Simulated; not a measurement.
# CdCl₂: zone-centre modes as displacements

CdCl₂ (space group P3̄m1, No. 164). Drawn is one of the zone-centre modes. The arrows give direction and relative size of each atom's displacement. Modes computed with LDA by linear response (a plane-wave cutoff of 420 eV and 8 × 8 × 4 k-points), at the computed lattice constants.

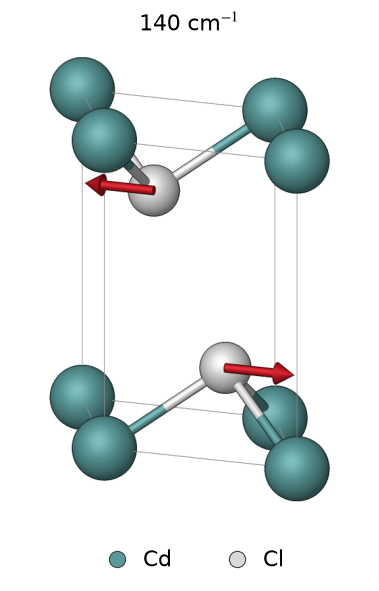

The mode at 140 cm⁻¹ is twofold, so the motion can also point elsewhere; in it only Cl atoms move. It absorbs no infrared light.

CdCl₂ normally takes another structure (R3̄m).

Cost of the run (DFPT phonons, LDA, CdCl2, 3 atoms, k-mesh 8×8×4, cutoff 420 eV): 4.5 min of wall time on 2 threads of Arm Neoverse N1, shared host.
